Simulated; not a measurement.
Geometry relaxation, with input and output: C$_{2}$H$_{5}$BO

C$_{2}$H$_{5}$BO, computed with RKS PBE0-D4/def2-TZVP.

Figures and captions count atoms from 1; the log counts them from 0 in places.

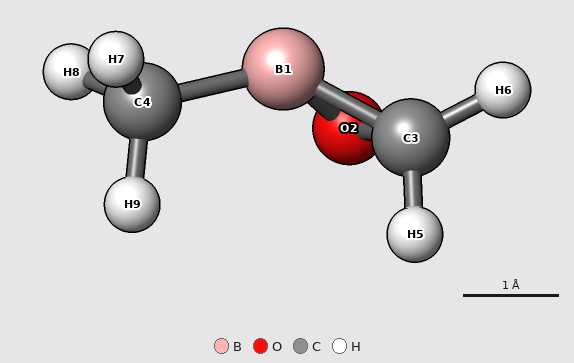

**Figure 1.** The structure as given in the input (ball-and-stick view, seen at a tilt; atoms are numbered from 1 in the order of the input). Bond lengths as drawn: B–C 1.54 to 1.59 Å, B–O 1.43 Å, C–H 1.09 to 1.10 Å and C–O 1.45 Å.

The input:
```yaml
crystal:
  periodic: [false, false, false]
  atoms:
    - {symbol: B, position_ang: [-0.103319, -0.120063, -0.164473]}
    - {symbol: O, position_ang: [-0.013278, -1.280268, -0.990324]}
    - {symbol: C, position_ang: [-0.766697, -1.451366, 0.236423]}
    - {symbol: C, position_ang: [-0.705429, 1.277640, -0.614156]}
    - {symbol: H, position_ang: [-1.829437, -1.630053, 0.076028]}
    - {symbol: H, position_ang: [-0.324630, -2.176103, 0.925879]}
    - {symbol: H, position_ang: [-0.860010, 1.976437, 0.216372]}
    - {symbol: H, position_ang: [-0.077438, 1.789387, -1.355465]}
    - {symbol: H, position_ang: [-1.680046, 1.124779, -1.083682]}
basis:
  gaussian: {orbitals: def2-TZVP}
hamiltonian: {xc: pbe0, dispersion: d4}
relax: {f_tol: 0.005, max_steps: 200}
```

Run on 8 threads of Intel Xeon, 163 GiB of memory available, shared host.

Command:
```bash
dft run in.yaml --threads 8 --pin off --events-out ev --progress --plain --max-ram 19148MiB
```

The program's output:
```
Functional definition: PBE0
  name "PBE0"
  cite "Adamo & Barone, J. Chem. Phys. 110, 6158 (1999) doi:10.1063/1.478522"
  cite "Perdew, Burke & Ernzerhof, Phys. Rev. Lett. 77, 3865 (1996) doi:10.1103/PhysRevLett.77.3865"
  parent pbe
  parameter a = 0.25
  parameter kappa = 0.804
  parameter beta = 0.06672455060314922
  exchange = (1 - a)*pbe_x(kappa = kappa, mu = beta*pi^2/3) + a*exact_x
  correlation = pbe_c(beta = beta)
900 factors; their error is unknown
mean field evaluation 1: about -4865.7981 eV, gradient 6.2e1 eV
mean field evaluation 2: about -4857.7688 eV, gradient 8.8e1 eV
mean field evaluation 4: about -4874.0250 eV, gradient 3.2e0 eV
mean field evaluation 8: about -4874.0412 eV, gradient 4.4e-1 eV
mean field evaluation 16: about -4874.0415 eV, gradient 2.5e-5 eV
mean field -4874.04147073 eV, -179.1177203054 hartree, gradient 2.5e-5 eV, S^2 0.000000; 0 other end points of the search recorded, 0 dependent functions left out
the calculation of the forces begins
reference -4874.04149944 eV, -179.1177213604 hartree; 15, 15 occupied and 139, 139 virtual orbitals, 900 factors
relax step   1: F+E_penalty+E_count = -4874.14348474 eV  Δ(F+E_penalty+E_count) = +0.000e0 eV  max|allowed force component| = 3.215e0 eV/Å  Δτ_max = 0.0000 Å  (28 SCF iters, accepted)
these checks for a lower state are left out or cut short: starts, cluster_reference, orbital_swaps, neighbouring_geometries, increment
900 factors; their error is unknown
mean field -4874.61532059 eV, -179.1388088987 hartree, gradient 1.1e-5 eV, S^2 0.000000; 0 other end points of the search recorded, 0 dependent functions left out
[... from here on the field's lines of each further geometry are left out, up to the last ...]
relax step   2: F+E_penalty+E_count = -4874.71602735 eV  Δ(F+E_penalty+E_count) = -5.725e-1 eV  max|allowed force component| = 1.822e0 eV/Å  Δτ_max = 0.1946 Å  (37 SCF iters, accepted)
relax step   3: F+E_penalty+E_count = -4874.98449713 eV  Δ(F+E_penalty+E_count) = -2.685e-1 eV  max|allowed force component| = 6.201e-1 eV/Å  Δτ_max = 0.1936 Å  (37 SCF iters, accepted)
relax step   4: F+E_penalty+E_count = -4875.03885277 eV  Δ(F+E_penalty+E_count) = -5.436e-2 eV  max|allowed force component| = 5.601e-1 eV/Å  Δτ_max = 0.1999 Å  (29 SCF iters, accepted)
relax step   5: F+E_penalty+E_count = -4875.00416102 eV  Δ(F+E_penalty+E_count) = +3.469e-2 eV  max|allowed force component| = 8.699e-1 eV/Å  Δτ_max = 0.1999 Å  (30 SCF iters, rejected (line search))
relax step   6: F+E_penalty+E_count = -4875.08811514 eV  Δ(F+E_penalty+E_count) = -4.926e-2 eV  max|allowed force component| = 2.807e-1 eV/Å  Δτ_max = 0.0999 Å  (31 SCF iters, accepted)
relax step   7: F+E_penalty+E_count = -4875.09280676 eV  Δ(F+E_penalty+E_count) = -4.692e-3 eV  max|allowed force component| = 9.915e-2 eV/Å  Δτ_max = 0.0645 Å  (31 SCF iters, accepted)
relax step   8: F+E_penalty+E_count = -4875.09427271 eV  Δ(F+E_penalty+E_count) = -1.466e-3 eV  max|allowed force component| = 6.764e-2 eV/Å  Δτ_max = 0.0627 Å  (31 SCF iters, accepted)
relax step   9: F+E_penalty+E_count = -4875.09454918 eV  Δ(F+E_penalty+E_count) = -2.765e-4 eV  max|allowed force component| = 6.859e-2 eV/Å  Δτ_max = 0.0376 Å  (30 SCF iters, accepted)
relax step  10: F+E_penalty+E_count = -4875.09501950 eV  Δ(F+E_penalty+E_count) = -4.703e-4 eV  max|allowed force component| = 2.203e-2 eV/Å  Δτ_max = 0.0290 Å  (30 SCF iters, accepted)
relax step  11: F+E_penalty+E_count = -4875.09500463 eV  Δ(F+E_penalty+E_count) = +1.487e-5 eV  max|allowed force component| = 2.706e-2 eV/Å  Δτ_max = 0.0067 Å  (32 SCF iters, rejected (line search))
relax step  12: F+E_penalty+E_count = -4875.09506862 eV  Δ(F+E_penalty+E_count) = -4.911e-5 eV  max|allowed force component| = 8.132e-3 eV/Å  Δτ_max = 0.0033 Å  (32 SCF iters, accepted)
the calculation of the forces begins
reference -4874.99512738 eV, -179.1527665407 hartree; 15, 15 occupied and 139, 139 virtual orbitals, 900 factors
relax step  13: F+E_penalty+E_count = -4875.09508456 eV  Δ(F+E_penalty+E_count) = -1.594e-5 eV  max|allowed force component| = 1.499e-3 eV/Å  Δτ_max = 0.0070 Å  (32 SCF iters, accepted)
```

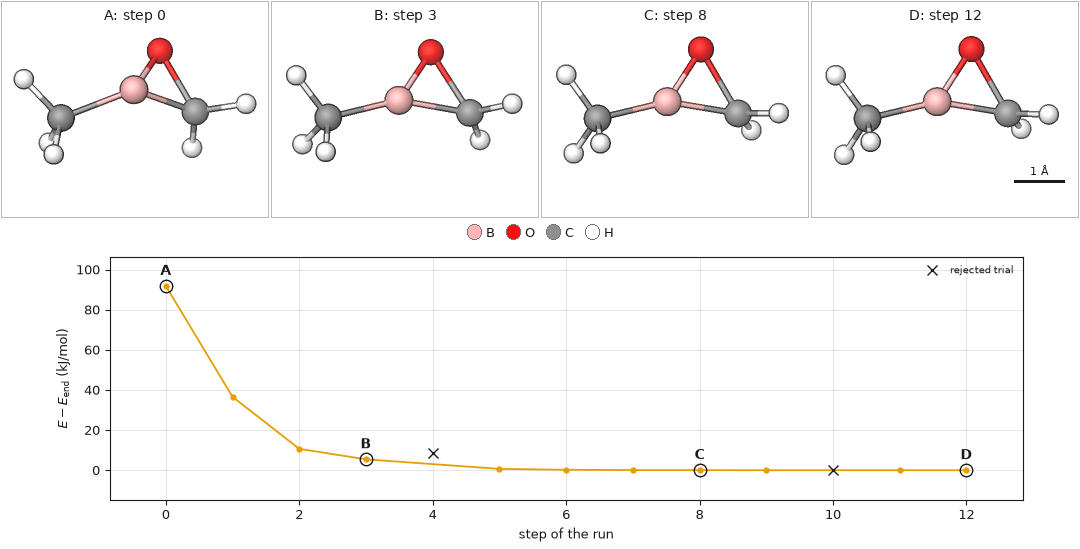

**Figure 2.** Frames of the relaxation (ball-and-stick view, seen at a tilt) above the curves, on which the letters mark them (the first geometry is step 0 here and step 1 in the log).

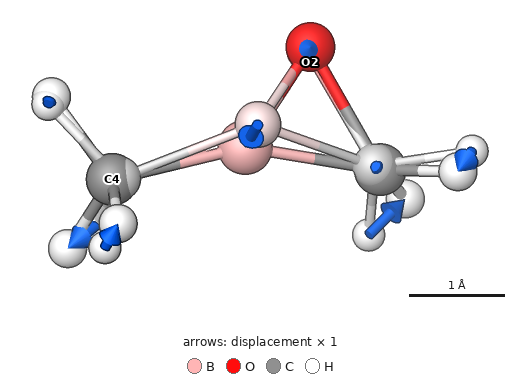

**Figure 3.** Start (faint) and end (solid) with the displacements as blue arrows, at true length (ball-and-stick view, seen at a tilt). The two geometries are laid on each other by the best rigid fit. Over 12 geometry steps the energy falls by 91.8 kJ/mol. The largest force component goes from 3.2 to 0.0015 eV/Å. The line search rejected the trial steps at points 4, 10 (counted from 0) and went back. H5 moves most after the best rigid fit: 0.62 Å. By element the largest moves are H 0.62 Å, B 0.54 Å, O 0.21 Å, C 0.11 Å. Among the contacts that change: B1–O2 1.427 → 1.334 Å, O2–C3 1.450 → 1.498 Å, B1–C4 1.587 → 1.543 Å, B1–C3 1.541 → 1.515 Å. Among the angles that change: C3–B1–C4 132.2° → 158.0°, O2–B1–C4 125.2° → 138.9°, O2–B1–C3 58.3° → 63.1°. (Atoms are counted from 1 in the order of the input.)

```
900 factors; their error is unknown
mean field -4874.99509930 eV, -179.1527655088 hartree, gradient 9.7e-6 eV, S^2 0.000000; 1 other end points of the search recorded, 0 dependent functions left out
the calculation of the forces begins
reference -4874.99512738 eV, -179.1527665407 hartree; 15, 15 occupied and 139, 139 virtual orbitals, 900 factors
Total energy: -4875.09511263 eV, -179.1564409311 hartree
Atom 0 at    -0.580521    -0.183923    -0.402343 Å, force     0.000433     0.000575    -0.000777 eV/Å
Atom 1 at     0.121000    -1.222775    -0.857373 Å, force     0.001395    -0.000078    -0.000179 eV/Å
Atom 2 at    -0.850062    -1.527819     0.242102 Å, force    -0.000873    -0.001488    -0.000141 eV/Å
Atom 3 at    -0.720094     1.329809    -0.665014 Å, force    -0.001499     0.001251     0.000703 eV/Å
Atom 4 at    -1.655176    -2.181747    -0.082341 Å, force    -0.000198     0.000692     0.000589 eV/Å
Atom 5 at    -0.357594    -1.847778     1.156519 Å, force     0.000084     0.000014     0.000240 eV/Å
Atom 6 at    -0.515533     1.892021     0.250965 Å, force     0.000291    -0.000656    -0.000419 eV/Å
Atom 7 at    -0.051699     1.683368    -1.451859 Å, force    -0.000176    -0.000479     0.000070 eV/Å
Atom 8 at    -1.750605     1.569234    -0.944054 Å, force     0.000543     0.000168    -0.000086 eV/Å
Dipole moment:    -0.207888     0.222518     0.157408 e Å
```

Trajectory as extended XYZ (Å, eV, eV/Å), 11 of the 13 frames kept, from step=1 to step=13:
```
9
Properties=species:S:1:pos:R:3:forces:R:3 step=1 energy=-4874.14348
B    -0.1033   -0.1201   -0.1645   -3.2152  -2.3318  -2.6257
O    -0.0133   -1.2803   -0.9903    0.8151   2.2186   0.9509
C    -0.7667   -1.4514    0.2364    0.7201  -0.1862   1.1761
C    -0.7054    1.2776   -0.6142    1.7649   0.6866   0.5414
H    -1.8294   -1.6301    0.0760   -0.0487   0.1146   0.0128
H    -0.3246   -2.1761    0.9259   -0.0119   0.1240  -0.1283
H    -0.8600    1.9764    0.2164    0.0350  -0.1007  -0.0801
H    -0.0774    1.7894   -1.3555   -0.1160  -0.0037   0.0569
H    -1.6800    1.1248   -1.0837    0.0568  -0.5215   0.0960
9
Properties=species:S:1:pos:R:3:forces:R:3 step=2 energy=-4874.71603
B    -0.2924   -0.1326   -0.2089   -0.8685  -1.4193  -1.8223
O    -0.0123   -1.2615   -0.9805   -0.1233   1.5628   0.7578
C    -0.7750   -1.5108    0.2500    0.2843   0.3392   0.6876
C    -0.6783    1.3380   -0.6250    0.7938  -0.3068   0.6291
H    -1.8291   -1.7541    0.1031    0.1087  -0.1955  -0.1515
H    -0.2645   -2.1762    0.9497   -0.0508   0.2323  -0.0647
H    -0.8330    2.0171    0.2173   -0.0063  -0.0577  -0.0703
H    -0.0263    1.8211   -1.3599   -0.0157  -0.1862   0.0830
H    -1.6493    1.1695   -1.0992   -0.1223   0.0311  -0.0487
9
Properties=species:S:1:pos:R:3:forces:R:3 step=3 energy=-4874.98450
B    -0.4644   -0.1482   -0.2933    0.1239  -0.3488  -0.4842
O    -0.0617   -1.2327   -0.9902   -0.0514   0.3915   0.2246
C    -0.7895   -1.5243    0.2711   -0.4661  -0.0751   0.1411
C    -0.6681    1.3569   -0.6235   -0.0700  -0.4580   0.1954
H    -1.7983   -1.9447    0.0888    0.6201   0.0583   0.1521
H    -0.1927   -2.0747    1.0089   -0.1781   0.2769  -0.2353
H    -0.7900    2.0116    0.2396    0.0014  -0.0443  -0.0200
H     0.0512    1.7834   -1.3272   -0.0558  -0.1333   0.0487
H    -1.6468    1.2831   -1.1276    0.0759   0.3328  -0.0223
9
Properties=species:S:1:pos:R:3:forces:R:3 step=5 energy=-4875.00416 accepted=F
B    -0.5976   -0.1602   -0.3953   -0.5936  -0.8699  -0.2387
O    -0.1102   -1.2260   -1.0178    0.1150  -0.1443   0.5322
C    -0.8686   -1.5026    0.2927    0.6717   0.0914  -0.7391
C    -0.6999    1.3368   -0.6511    0.1307   0.3698   0.3204
H    -1.6581   -2.2228    0.1062   -0.3357   0.3652   0.0672
H    -0.1809   -1.8360    1.0567    0.1521  -0.1337   0.2164
H    -0.7225    1.8720    0.2996   -0.0163   0.2111  -0.0785
H     0.1119    1.7070   -1.2743    0.0930   0.0556  -0.0310
H    -1.6343    1.5423   -1.1701   -0.2167   0.0547  -0.0489
9
Properties=species:S:1:pos:R:3:forces:R:3 step=6 energy=-4875.08811
B    -0.5724   -0.1872   -0.4065   -0.0645   0.2807   0.0394
O    -0.0287   -1.2619   -0.9721    0.1441  -0.0282  -0.2039
C    -0.8225   -1.5154    0.2658   -0.0527  -0.1390   0.0646
C    -0.7027    1.3334   -0.6486   -0.0302  -0.0721   0.0260
H    -1.7124   -2.1056    0.0707   -0.0445  -0.0410   0.0277
H    -0.2071   -1.8888    1.0774    0.0015  -0.0079   0.0857
H    -0.7052    1.8929    0.2900    0.0221  -0.0091  -0.0349
H     0.0681    1.7300   -1.3116   -0.0050  -0.0100  -0.0049
H    -1.6776    1.5130   -1.1185    0.0291   0.0267   0.0002
9
Properties=species:S:1:pos:R:3:forces:R:3 step=7 energy=-4875.09281
B    -0.5858   -0.1838   -0.4035   -0.0165  -0.0584   0.0477
O     0.0205   -1.2416   -0.9422    0.0230  -0.0566  -0.0160
C    -0.8304   -1.5278    0.2560   -0.0236   0.0991   0.0069
C    -0.7097    1.3323   -0.6527   -0.0145   0.0591  -0.0257
H    -1.6935   -2.1461    0.0255    0.0042  -0.0108  -0.0372
H    -0.2534   -1.8732    1.1093    0.0268  -0.0023  -0.0032
H    -0.6422    1.8976    0.2794    0.0100  -0.0003   0.0082
H     0.0351    1.7078   -1.3574    0.0007  -0.0242   0.0120
H    -1.7010    1.5452   -1.0677   -0.0101  -0.0056   0.0073
9
Properties=species:S:1:pos:R:3:forces:R:3 step=8 energy=-4875.09427
B    -0.5807   -0.1838   -0.4029    0.0153  -0.0111  -0.0227
O     0.0673   -1.2374   -0.9045   -0.0177   0.0676   0.0095
C    -0.8421   -1.5234    0.2519    0.0232  -0.0600  -0.0082
C    -0.7139    1.3324   -0.6580    0.0046  -0.0340  -0.0052
H    -1.6779   -2.1601   -0.0269   -0.0054   0.0115   0.0173
H    -0.2981   -1.8612    1.1302   -0.0226   0.0066   0.0108
H    -0.5851    1.8963    0.2694    0.0046   0.0028   0.0007
H    -0.0028    1.6958   -1.4015   -0.0010   0.0087  -0.0026
H    -1.7269    1.5518   -1.0110   -0.0010   0.0079   0.0005
9
Properties=species:S:1:pos:R:3:forces:R:3 step=9 energy=-4875.09455
B    -0.5805   -0.1841   -0.4025    0.0392  -0.0323  -0.0375
O     0.0963   -1.2300   -0.8837   -0.0662   0.0559   0.0686
C    -0.8458   -1.5260    0.2463    0.0184  -0.0386  -0.0074
C    -0.7167    1.3311   -0.6608   -0.0310   0.0152   0.0001
H    -1.6685   -2.1706   -0.0558    0.0331   0.0214   0.0199
H    -0.3279   -1.8525    1.1457   -0.0263   0.0030  -0.0376
H    -0.5496    1.8956    0.2627   -0.0056  -0.0253  -0.0494
H    -0.0261    1.6877   -1.4281   -0.0248   0.0034   0.0247
H    -1.7415    1.5592   -0.9772    0.0632  -0.0027   0.0185
9
Properties=species:S:1:pos:R:3:forces:R:3 step=11 energy=-4875.09501 accepted=F
B    -0.5807   -0.1838   -0.4015    0.0271   0.0144   0.0053
O     0.1187   -1.2226   -0.8596   -0.0070  -0.0144  -0.0002
C    -0.8497   -1.5278    0.2425   -0.0018  -0.0007  -0.0020
C    -0.7184    1.3300   -0.6638   -0.0177   0.0024  -0.0080
H    -1.6575   -2.1794   -0.0799    0.0023  -0.0036  -0.0031
H    -0.3549   -1.8500    1.1548    0.0002   0.0023   0.0020
H    -0.5187    1.8950    0.2514   -0.0026  -0.0065  -0.0002
H    -0.0501    1.6849   -1.4502    0.0032  -0.0083   0.0038
H    -1.7490    1.5642   -0.9471   -0.0036   0.0144   0.0023
9
Properties=species:S:1:pos:R:3:forces:R:3 step=12 energy=-4875.09507
B    -0.5799   -0.1841   -0.4025   -0.0074   0.0078   0.0035
O     0.1167   -1.2241   -0.8618    0.0040  -0.0081  -0.0038
C    -0.8490   -1.5276    0.2428   -0.0010   0.0009   0.0033
C    -0.7195    1.3298   -0.6642    0.0013   0.0054  -0.0071
H    -1.6580   -2.1789   -0.0770    0.0014  -0.0016  -0.0028
H    -0.3523   -1.8493    1.1543    0.0007   0.0003   0.0002
H    -0.5220    1.8922    0.2531    0.0002  -0.0004  -0.0018
H    -0.0477    1.6849   -1.4476    0.0013  -0.0018   0.0045
H    -1.7485    1.5675   -0.9505   -0.0006  -0.0024   0.0042
9
Properties=species:S:1:pos:R:3:forces:R:3 step=13 energy=-4875.09508
B    -0.5805   -0.1839   -0.4023    0.0004   0.0006  -0.0008
O     0.1210   -1.2228   -0.8574    0.0014  -0.0001  -0.0002
C    -0.8501   -1.5278    0.2421   -0.0009  -0.0015  -0.0001
C    -0.7201    1.3298   -0.6650   -0.0015   0.0013   0.0007
H    -1.6552   -2.1817   -0.0823   -0.0002   0.0007   0.0006
H    -0.3576   -1.8478    1.1565    0.0001   0.0000   0.0002
H    -0.5155    1.8920    0.2510    0.0003  -0.0007  -0.0004
H    -0.0517    1.6834   -1.4519   -0.0002  -0.0005   0.0001
H    -1.7506    1.5692   -0.9441    0.0005   0.0002  -0.0001
```

Key numbers:

- outcome: converged
- total energy: −4875.0951 eV
- mean-field energy: −4874.9951 eV
- dispersion energy: −0.1000 eV
- SCF solution under orbital rotations: stable
- largest force (length of the vector) at the end: 0.002 eV/Å
- dipole moment: 1.65 D
- wall time: 9 s (CPU time 52 s)
- peak memory: 0.51 GiB
